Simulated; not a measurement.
**CH₃SZn radical: a spread of methods and bases**

How do the results and run time of CH₃SZn radical respond when the settings are drawn wide?

Computed with an electronic-structure code, Gaussian basis. Level: the settings change from run to run.

## Step 1: The relaxed structure

An earlier PBE0-D4 in a triple-zeta def2 set relaxation fixed the geometry.

6 atoms, charge 0, spin multiplicity 2.

Atoms are counted from 1 here; the program's logs count them from 0.

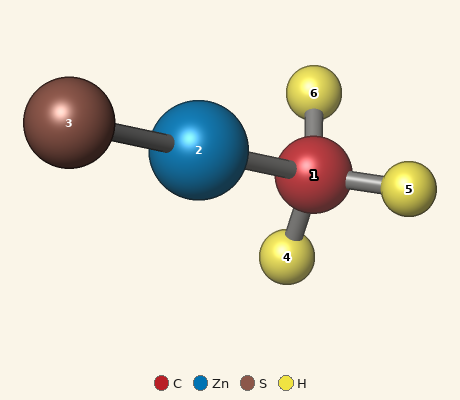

The geometry (carbon red, zinc blue, sulfur brown, hydrogen yellow); atoms are numbered from 1 in the order of the file.

Geometry (Å):

```xyz
6

C    -0.49655    0.47401   -0.42837
Zn    0.69397   -0.67448    0.57155
S     2.03770   -1.96881    1.69598
H    -1.38317   -0.07695   -0.74859
H     0.00639    0.86035   -1.31765
H    -0.81625    1.32178    0.18079
```

## Step 2: revPBE0/pcseg-2

Options: restricted open-shell orbitals, atoms shaken by 0.03 Å, D3(BJ) with three-body dispersion.

in.yaml

```yaml
crystal:
  periodic: [false, false, false]
  atoms:
    - {symbol: C, position_ang: [-0.538642, 0.477354, -0.417647]}
    - {symbol: Zn, position_ang: [0.740091, -0.722346, 0.553899]}
    - {symbol: S, position_ang: [2.040063, -1.990689, 1.638917]}
    - {symbol: H, position_ang: [-1.358047, -0.057608, -0.800182]}
    - {symbol: H, position_ang: [0.052922, 0.827945, -1.299575]}
    - {symbol: H, position_ang: [-0.809710, 1.373739, 0.183728]}
basis:
  gaussian: {orbitals: pcseg-2}
magnetization: {spin_polarized: false, initial_magnetization: 1}
hamiltonian: {xc: {name: revPBE0}, dispersion: d3bjatm}
output: {forces: true}
```

On the command line:

```
$ dft run in.yaml --threads 4 --pin off --events-out ev --progress --plain --max-ram 10444MiB
```

Output, shortened:

```text
Functional definition: revPBE0
  name "revPBE0"
  cite "Zhang & Yang, Phys. Rev. Lett. 80, 890 (1998) doi:10.1103/PhysRevLett.80.890"
  cite "Adamo & Barone, J. Chem. Phys. 110, 6158 (1999) doi:10.1063/1.478522"
  cite "Perdew, Burke & Ernzerhof, Phys. Rev. Lett. 77, 3865 (1996) doi:10.1103/PhysRevLett.77.3865"
[...]
1115 factors; their error is unknown
[...]
mean field -60336.64980525 eV, -2217.3309826928 hartree, gradient 1.6e-6 eV, S^2 0.750000; 4 other end points of the search recorded, 0 dependent functions left out
[...]
reference -60336.64984342 eV, -2217.3309840957 hartree; 28, 27 occupied and 134, 135 virtual orbitals, 1115 factors
Total energy: -60336.86595223 eV, -2217.3389259479 hartree
Atom 0 at    -0.538642     0.477354    -0.417647 Å, force     2.370424     0.946792     0.366153 eV/Å
Atom 1 at     0.740091    -0.722346     0.553899 Å, force    -1.198512     0.997548    -0.668257 eV/Å
Atom 2 at     2.040063    -1.990689     1.638917 Å, force     0.607660    -0.561061     0.448413 eV/Å
Atom 3 at    -1.358047    -0.057608    -0.800182 Å, force    -1.326394    -0.598823    -0.278373 eV/Å
Atom 4 at     0.052922     0.827945    -1.299575 Å, force    -0.428548    -0.065769     0.535229 eV/Å
Atom 5 at    -0.809710     1.373739     0.183728 Å, force    -0.024630    -0.718687    -0.403166 eV/Å
Dipole moment:    -0.187573     0.207519    -0.206618 e Å
```

Run time: 5.5 s. Hardware: 4 threads of AMD EPYC 9R45, shared host; peak memory 0.64 GiB.

Largest force 2.579 eV/Å, dipole 1.67 D.

## Step 3: BHLYP/cc-pVTZ-DK

This run has the search for lower states set to light.

in.yaml

```yaml
crystal:
  periodic: [false, false, false]
  atoms:
    - {symbol: C, position_ang: [-0.496545, 0.474010, -0.428373]}
    - {symbol: Zn, position_ang: [0.693971, -0.674479, 0.571547]}
    - {symbol: S, position_ang: [2.037703, -1.968809, 1.695977]}
    - {symbol: H, position_ang: [-1.383169, -0.076952, -0.748589]}
    - {symbol: H, position_ang: [0.006392, 0.860355, -1.317648]}
    - {symbol: H, position_ang: [-0.816250, 1.321777, 0.180786]}
basis:
  gaussian: {orbitals: cc-pVTZ-DK}
magnetization: {spin_polarized: true, initial_magnetization: 1}
hamiltonian: {xc: {name: BHLYP}}
scf: {lower_state_search: light}
```

The command is unchanged.

Output, shortened:

```text
Functional definition: BHLYP
  name "BHLYP"
  cite "Becke, J. Chem. Phys. 98, 1372 (1993) doi:10.1063/1.464304"
  cite "Becke, Phys. Rev. A 38, 3098 (1988) doi:10.1103/PhysRevA.38.3098"
  cite "Lee, Yang & Parr, Phys. Rev. B 37, 785 (1988) doi:10.1103/PhysRevB.37.785"
[...]
1406 factors; their error is unknown
[...]
mean field -60819.45680511 eV, -2235.0738126794 hartree, gradient 3.9e-6 eV, S^2 0.755180; 4 other end points of the search recorded, 0 dependent functions left out
reference -60819.45696249 eV, -2235.0738184630 hartree; 28, 27 occupied and 146, 147 virtual orbitals, 1406 factors
Total energy: -60819.45696249 eV, -2235.0738184630 hartree
Relativity: scalar
```

It took 18 s on 4 threads of AMD EPYC 9R45, shared host; peak memory 0.86 GiB.

⟨S²⟩ 0.755.

## Step 4: SVWN5/cc-pVTZ

Options: charge +1, multiplicity 1, a point charge of 2.00 e beside it.

in.yaml, as its differences from that of step 3:

```diff
@@ -10,5 +10,5 @@
 basis:
-  gaussian: {orbitals: cc-pVTZ-DK}
-magnetization: {spin_polarized: true, initial_magnetization: 1}
-hamiltonian: {xc: {name: BHLYP}}
-scf: {lower_state_search: light}
+  gaussian: {orbitals: cc-pVTZ, point_charges: [{charge: 2.00, position_ang: [6.403, 0.177, -0.430]}]}
+total_charge: 1
+hamiltonian: {xc: {name: SVWN5}}
+output: {forces: true}
```

Launched as before.

Output, shortened:

```text
Functional definition: SVWN5
  name "SVWN5"
  cite "Dirac, Proc. Camb. Phil. Soc. 26, 376 (1930) doi:10.1017/S0305004100016108"
  cite "Slater, Phys. Rev. 81, 385 (1951) doi:10.1103/PhysRev.81.385"
  cite "Vosko, Wilk & Nusair, Can. J. Phys. 58, 1200 (1980) doi:10.1139/p80-159"
[...]
1122 factors; their error is unknown
[...]
mean field -60201.85269535 eV, -2212.3772802728 hartree, gradient 5.1e-6 eV, S^2 0.000000; 10 other end points of the search recorded, 0 dependent functions left out
[...]
reference -60201.85273224 eV, -2212.3772816284 hartree; 27, 27 occupied and 147, 147 virtual orbitals, 1122 factors
Total energy: -60201.85273224 eV, -2212.3772816284 hartree
Atom 0 at    -0.496545     0.474010    -0.428373 Å, force    -0.482805     1.489011    -0.181259 eV/Å
Atom 1 at     0.693971    -0.674479     0.571547 Å, force    -0.612416    -0.921659    -0.527670 eV/Å
Atom 2 at     2.037703    -1.968809     1.695977 Å, force    -0.029055     0.300543     0.207994 eV/Å
Atom 3 at    -1.383169    -0.076952    -0.748589 Å, force    -0.289024    -1.078791     0.348829 eV/Å
Atom 4 at     0.006392     0.860355    -1.317648 Å, force     0.805273    -0.055413    -0.178043 eV/Å
Atom 5 at    -0.816250     1.321777     0.180786 Å, force     0.016721     0.186609     0.424752 eV/Å
Dipole moment:    -0.647060     0.206982    -0.274454 e Å
```

Run time: 1.6 s. Hardware: 4 threads of AMD EPYC 9R45, shared host; peak memory 0.41 GiB.

Largest force 1.576 eV/Å.

## Step 5: RPA/aug-pcseg-2

Set apart from the defaults: high accuracy.

in.yaml, as its differences from that of step 4:

```diff
@@ -10,5 +10,6 @@
 basis:
-  gaussian: {orbitals: cc-pVTZ, point_charges: [{charge: 2.00, position_ang: [6.403, 0.177, -0.430]}]}
-total_charge: 1
-hamiltonian: {xc: {name: SVWN5}}
-output: {forces: true}
+  gaussian: {orbitals: aug-pcseg-2}
+magnetization: {spin_polarized: true, initial_magnetization: 1}
+hamiltonian: {xc: {name: HF}}
+correlation: {method: rpa}
+accuracy: high
```

Launched as before.

Output, shortened:

```text
Functional definition: HF
  name "HF"
  cite "Fock, Z. Phys. 61, 126 (1930) doi:10.1007/BF01340294"
  parent pbe
[...]
3800 factors; integrals over basis functions are off by at most 4.7e-9 eV
[...]
mean field -60273.00047187 eV, -2214.9919128343 hartree, gradient 1.6e-10 eV, S^2 0.762086; 6 other end points of the search recorded, 0 dependent functions left out
11 core orbitals not correlated: weight in the atoms' cores, before any rotation towards them, 1.000 or more for the frozen orbitals, at most 0.000 for the correlated occupied ones
reference -60273.00047187 eV, -2214.9919128343 hartree; 17, 16 occupied and 218, 219 virtual orbitals, 3800 factors
Total energy: -60303.54338589 eV, -2216.1143442217 hartree
```

It took 92 s on 4 threads of AMD EPYC 9R45, shared host; peak memory 1.9 GiB.

⟨S²⟩ 0.762.

## Step 6: B97M-V/def2-TZVPP

This run has restricted open-shell orbitals.

in.yaml, as its differences from that of step 5:

```diff
@@ -10,6 +10,5 @@
 basis:
-  gaussian: {orbitals: aug-pcseg-2}
-magnetization: {spin_polarized: true, initial_magnetization: 1}
-hamiltonian: {xc: {name: HF}}
-correlation: {method: rpa}
-accuracy: high
+  gaussian: {orbitals: def2-TZVPP}
+magnetization: {spin_polarized: false, initial_magnetization: 1}
+hamiltonian: {xc: {name: B97M-V}}
+output: {forces: true}
```

Same command.

Output, shortened:

```text
Functional definition: B97M-V
  name "B97M-V"
  cite "Mardirossian & Head-Gordon, J. Chem. Phys. 142, 074111 (2015) doi:10.1063/1.4907719"
  cite "Becke, J. Chem. Phys. 107, 8554 (1997) doi:10.1063/1.475007"
  cite "Vydrov & Van Voorhis, J. Chem. Phys. 133, 244103 (2010) doi:10.1063/1.3521275"
  # Of w^i u^j: cxij and so on, Table III.
[...]
  gx(w, u) = cx00 + cx01*u + cx02*u^2 + (cx10 + cx11*u)*w
  gss(w, u) = css00 + css02*u^2 + css10*w + (css32*w^3 + css42*w^4)*u^2
  gos(w, u) = cos00 + cos01*u + cos03*u^3 + cos10*w + cos32*w^3*u^2
[...]
      + integral(e_c_pw_mod_opposite_spin*gos(b97_w_opposite, b97_u_opposite)) + vv10(b, c)
1140 factors; their error is unknown
[...]
mean field -60329.08852207 eV, -2217.0531106611 hartree, gradient 3.3e-10 eV, S^2 0.750000; 7 other end points of the search recorded, 0 dependent functions left out
[...]
reference -60329.08858069 eV, -2217.0531128153 hartree; 28, 27 occupied and 151, 152 virtual orbitals, 1140 factors
Total energy: -60329.08858069 eV, -2217.0531128153 hartree
Atom 0 at    -0.496545     0.474010    -0.428373 Å, force    -0.076686     0.071589    -0.057599 eV/Å
Atom 1 at     0.693971    -0.674479     0.571547 Å, force     0.017729    -0.016339     0.013077 eV/Å
Atom 2 at     2.037703    -1.968809     1.695977 Å, force    -0.033080     0.031755    -0.027495 eV/Å
Atom 3 at    -1.383169    -0.076952    -0.748589 Å, force     0.153345     0.117332     0.046430 eV/Å
Atom 4 at     0.006392     0.860355    -1.317648 Å, force    -0.108038    -0.058937     0.153589 eV/Å
Atom 5 at    -0.816250     1.321777     0.180786 Å, force     0.046731    -0.145400    -0.128001 eV/Å
Dipole moment:    -0.226742     0.218742    -0.190455 e Å
```

Wall time 68 s (4 threads of AMD EPYC 9R45, shared host); peak memory 0.63 GiB.

Largest force 0.199 eV/Å, dipole 1.77 D.

## Step 7: r2SCAN50/6-31G*

This run has multiplicity 4.

in.yaml, as its differences from that of step 6:

```diff
@@ -10,5 +10,4 @@
 basis:
-  gaussian: {orbitals: def2-TZVPP}
-magnetization: {spin_polarized: false, initial_magnetization: 1}
-hamiltonian: {xc: {name: B97M-V}}
-output: {forces: true}
+  gaussian: {orbitals: "6-31G*"}
+magnetization: {spin_polarized: true, initial_magnetization: 3}
+hamiltonian: {xc: {name: r2SCAN50}}
```

Launched as before.

Output, shortened:

```text
Functional definition: r2SCAN50
  name "r2SCAN50"
  cite "Bursch, Neugebauer, Ehlert & Grimme, J. Chem. Phys. 156, 134105 (2022) doi:10.1063/5.0086040"
  cite "Furness, Kaplan, Ning, Perdew & Sun, J. Phys. Chem. Lett. 11, 8208 (2020) doi:10.1021/acs.jpclett.0c02405"
  cite "Furness, Kaplan, Ning, Perdew & Sun, J. Phys. Chem. Lett. 11, 9248 (2020) doi:10.1021/acs.jpclett.0c03077"
  parent r2scan
[...]
729 factors; integrals over basis functions are off by at most 5.0e-4 eV
[...]
mean field -60322.16701125 eV, -2216.7987498300 hartree, gradient 1.4e-5 eV, S^2 3.760770; 6 other end points of the search recorded, 0 dependent functions left out
reference -60322.16701955 eV, -2216.7987501350 hartree; 29, 26 occupied and 47, 50 virtual orbitals, 729 factors
Total energy: -60322.16701955 eV, -2216.7987501350 hartree
```

Run time: 2.5 s. Hardware: 4 threads of AMD EPYC 9R45, shared host; peak memory 0.3 GiB.

⟨S²⟩ 3.761.

## Step 8: PBE/STO-3G

This run has a grid of angular degree 23.

in.yaml, as its differences from that of step 7:

```diff
@@ -10,4 +10,5 @@
 basis:
-  gaussian: {orbitals: "6-31G*"}
-magnetization: {spin_polarized: true, initial_magnetization: 3}
-hamiltonian: {xc: {name: r2SCAN50}}
+  gaussian: {orbitals: STO-3G, final_grid: {core_spheres: 8, valence_spheres: 7, degree: 23}}
+magnetization: {spin_polarized: true, initial_magnetization: 1}
+hamiltonian: {xc: {name: PBE}}
+output: {forces: true}
```

Launched as before.

Output, shortened:

```text
Functional definition: PBE
  name "PBE"
  cite "Perdew, Burke & Ernzerhof, Phys. Rev. Lett. 77, 3865 (1996) doi:10.1103/PhysRevLett.77.3865"
  parent pbe
[...]
360 factors; integrals over basis functions are off by at most 4.6e-4 eV
[...]
a density is far from that of the atoms, so the factors are made again for it
380 factors; integrals over basis functions are off by at most 1.0e-4 eV
[...]
mean field -59630.09006328 eV, -2191.3653910988 hartree, gradient 7.2e-6 eV, S^2 0.779314; 0 other end points of the search recorded, 0 dependent functions left out
[...]
reference -59630.09007627 eV, -2191.3653915760 hartree; 28, 27 occupied and 7, 8 virtual orbitals, 380 factors
Total energy: -59630.09007627 eV, -2191.3653915760 hartree
Atom 0 at    -0.496545     0.474010    -0.428373 Å, force     2.422702    -2.314773     1.985661 eV/Å
Atom 1 at     0.693971    -0.674479     0.571547 Å, force     2.471935    -2.383617     2.072670 eV/Å
Atom 2 at     2.037703    -1.968809     1.695977 Å, force    -4.372461     4.212588    -3.658931 eV/Å
Atom 3 at    -1.383169    -0.076952    -0.748589 Å, force    -0.464972    -0.181772    -0.184120 eV/Å
Atom 4 at     0.006392     0.860355    -1.317648 Å, force     0.155335     0.233888    -0.440767 eV/Å
Atom 5 at    -0.816250     1.321777     0.180786 Å, force    -0.212539     0.433686     0.225487 eV/Å
Dipole moment:    -0.157402     0.152261    -0.132654 e Å
```

It took 2 s on 4 threads of AMD EPYC 9R45, shared host.

Largest force 7.089 eV/Å, dipole 1.23 D, ⟨S²⟩ 0.779.

## Step 9: rPW86-PBE/STO-3G

This run has atoms shaken by 0.15 Å, D3(BJ) dispersion, relativity set to none, the search for lower states set to light.

in.yaml

```yaml
crystal:
  periodic: [false, false, false]
  atoms:
    - {symbol: C, position_ang: [-0.337751, 0.346558, -0.052429]}
    - {symbol: Zn, position_ang: [0.804379, -0.518197, 0.815944]}
    - {symbol: S, position_ang: [2.396584, -2.211252, 1.754955]}
    - {symbol: H, position_ang: [-1.228322, 0.028578, -0.627770]}
    - {symbol: H, position_ang: [-0.129582, 0.770119, -1.292852]}
    - {symbol: H, position_ang: [-0.961726, 1.281005, 0.101697]}
basis:
  gaussian: {orbitals: STO-3G}
magnetization: {spin_polarized: true, initial_magnetization: 1}
hamiltonian: {xc: {name: rPW86-PBE}, dispersion: d3bj, pseudopotentials: {relativity: none}}
scf: {lower_state_search: light}
output: {forces: true}
```

Same command.

Output, shortened:

```text
Functional definition: rPW86-PBE
  name "rPW86-PBE"
  cite "Murray, Lee & Langreth, J. Chem. Theory Comput. 5, 2754 (2009) doi:10.1021/ct900365q"
  cite "Perdew, Burke & Ernzerhof, Phys. Rev. Lett. 77, 3865 (1996) doi:10.1103/PhysRevLett.77.3865"
  parent pbe
[...]
359 factors; integrals over basis functions are off by at most 5.1e-4 eV
[...]
a density is far from that of the atoms, so the factors are made again for it
383 factors; integrals over basis functions are off by at most 5.0e-5 eV
mean field -59673.61208609 eV, -2192.9647959367 hartree, gradient 4.6e-12 eV, S^2 0.805020; 0 other end points of the search recorded, 0 dependent functions left out
[...]
reference -59673.61215140 eV, -2192.9647983367 hartree; 28, 27 occupied and 7, 8 virtual orbitals, 383 factors
Total energy: -59673.71071367 eV, -2192.9684204334 hartree
Atom 0 at    -0.337751     0.346558    -0.052429 Å, force     0.039398     1.839698    -4.363030 eV/Å
Atom 1 at     0.804379    -0.518197     0.815944 Å, force     1.760153    -2.844481     0.650687 eV/Å
Atom 2 at     2.396584    -2.211252     1.754955 Å, force    -4.389088     4.731372    -2.577283 eV/Å
Atom 3 at    -1.228322     0.028578    -0.627770 Å, force    -0.759859    -3.245300     1.009365 eV/Å
Atom 4 at    -0.129582     0.770119    -1.292852 Å, force     1.745064    -0.834705     3.140298 eV/Å
Atom 5 at    -0.961726     1.281005     0.101697 Å, force     1.604333     0.353416     2.139963 eV/Å
Dipole moment:    -0.277672     0.220585    -0.211322 e Å
```

It took 13 s on 4 threads of AMD EPYC 9R45, shared host.

Largest force 6.949 eV/Å, dipole 1.98 D, ⟨S²⟩ 0.805.

## Step 10: CAM-B3LYP/STO-3G

Set apart from the defaults: relativity set to scalar.

in.yaml

```yaml
crystal:
  periodic: [false, false, false]
  atoms:
    - {symbol: C, position_ang: [-0.496545, 0.474010, -0.428373]}
    - {symbol: Zn, position_ang: [0.693971, -0.674479, 0.571547]}
    - {symbol: S, position_ang: [2.037703, -1.968809, 1.695977]}
    - {symbol: H, position_ang: [-1.383169, -0.076952, -0.748589]}
    - {symbol: H, position_ang: [0.006392, 0.860355, -1.317648]}
    - {symbol: H, position_ang: [-0.816250, 1.321777, 0.180786]}
basis:
  gaussian: {orbitals: STO-3G}
magnetization: {spin_polarized: true, initial_magnetization: 1}
hamiltonian: {xc: {name: CAM-B3LYP}, pseudopotentials: {relativity: scalar}}
output: {forces: true}
```

The command is unchanged.

Output, shortened:

```text
Functional definition: CAM-B3LYP
  name "CAM-B3LYP"
  cite "Yanai, Tew & Handy, Chem. Phys. Lett. 393, 51 (2004) doi:10.1016/j.cplett.2004.06.011"
  cite "Iikura, Tsuneda, Yanai & Hirao, J. Chem. Phys. 115, 3540 (2001) doi:10.1063/1.1383587"
  cite "Becke, Phys. Rev. A 38, 3098 (1988) doi:10.1103/PhysRevA.38.3098"
  cite "Lee, Yang & Parr, Phys. Rev. B 37, 785 (1988) doi:10.1103/PhysRevB.37.785"
  cite "Vosko, Wilk & Nusair, Can. J. Phys. 58, 1200 (1980) doi:10.1139/p80-159"
[...]
  # Exact exchange under (alpha + beta erf(omega r))/r, Becke's under what is left of 1/r.
[...]
360 factors; integrals over basis functions are off by at most 4.6e-4 eV
141 factors; integrals over basis functions are off by at most 1.3e-5 eV
[...]
a density is far from that of the atoms, so the factors are made again for it
382 factors; integrals over basis functions are off by at most 2.6e-5 eV
142 factors; integrals over basis functions are off by at most 1.1e-6 eV
[...]
mean field -60019.18285450 eV, -2205.6642874397 hartree, gradient 2.0e-11 eV, S^2 0.831900; 0 other end points of the search recorded, 0 dependent functions left out
[...]
reference -60019.18293710 eV, -2205.6642904750 hartree; 28, 27 occupied and 7, 8 virtual orbitals, 382 factors
Total energy: -60019.18293710 eV, -2205.6642904750 hartree
Relativity: scalar
Atom 0 at    -0.496545     0.474010    -0.428373 Å, force     2.389184    -2.277377     1.950902 eV/Å
Atom 1 at     0.693971    -0.674479     0.571547 Å, force     2.910066    -2.806028     2.439809 eV/Å
Atom 2 at     2.037703    -1.968809     1.695977 Å, force    -5.052301     4.866911    -4.227987 eV/Å
Atom 3 at    -1.383169    -0.076952    -0.748589 Å, force    -0.138069     0.007736    -0.061103 eV/Å
Atom 4 at     0.006392     0.860355    -1.317648 Å, force    -0.017905     0.087483    -0.115280 eV/Å
Atom 5 at    -0.816250     1.321777     0.180786 Å, force    -0.090975     0.121274     0.013659 eV/Å
Dipole moment:    -0.230906     0.222712    -0.194038 e Å
```

It took 3.9 s on 4 threads of AMD EPYC 9R45, shared host.

Largest force 8.191 eV/Å, dipole 1.80 D, ⟨S²⟩ 0.832.

## Step 11: The runs in one table

```tsv
level	charge	multiplicity	geometry	functions	energy (eV)	time
revPBE0/pcseg-2	0	2	shaken	162	-60336.866	5.5 s
BHLYP/cc-pVTZ-DK	0	2	relaxed	174	-60819.457	18 s
SVWN5/cc-pVTZ	1	1	relaxed, point charge	174	-60201.853	1.6 s
RPA/aug-pcseg-2	0	2	relaxed	246	-60303.543	92 s
B97M-V/def2-TZVPP	0	2	relaxed	179	-60329.089	68 s
r2SCAN50/6-31G*	0	4	relaxed	76	-60322.167	2.5 s
PBE/STO-3G	0	2	relaxed	35	-59630.090	2 s
rPW86-PBE/STO-3G	0	2	shaken	35	-59673.711	13 s
CAM-B3LYP/STO-3G	0	2	relaxed	35	-60019.183	3.9 s
```

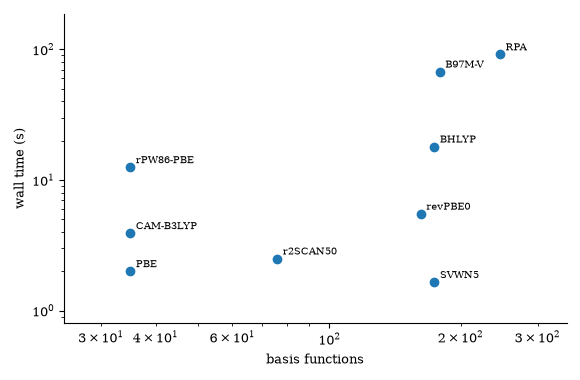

Wall time against the number of basis functions (shared host).

## Step 12: Results

| quantity | value |
| --- | --- |
| runs | 9 |
| quickest | SVWN5/cc-pVTZ, 1.6 s |
| slowest | RPA/aug-pcseg-2, 92 s |
| spread of total energies, same state and geometry | 1189.4 eV |
| dipole, same state and geometry | 1.23 to 1.80 D |

What this shows: RPA/aug-pcseg-2 took 55 times as long as SVWN5/cc-pVTZ. The jobs differ in tasks and options as well as level. Total energies at one charge and spin differ by 1189 eV between levels, so only differences within one level mean anything. Some of these runs are scalar-relativistic and others not, which shifts the totals of all-electron atoms past neon by eV; core potentials, where a basis has them, take the core out of the total altogether. At the PBE0-D4/def2-TZVP geometry and in the same state, runs without warnings or point charges leave forces up to 8.19 eV/Å (CAM-B3LYP/STO-3G). At that geometry and state the dipole changes by 46 % between the lowest and highest value.
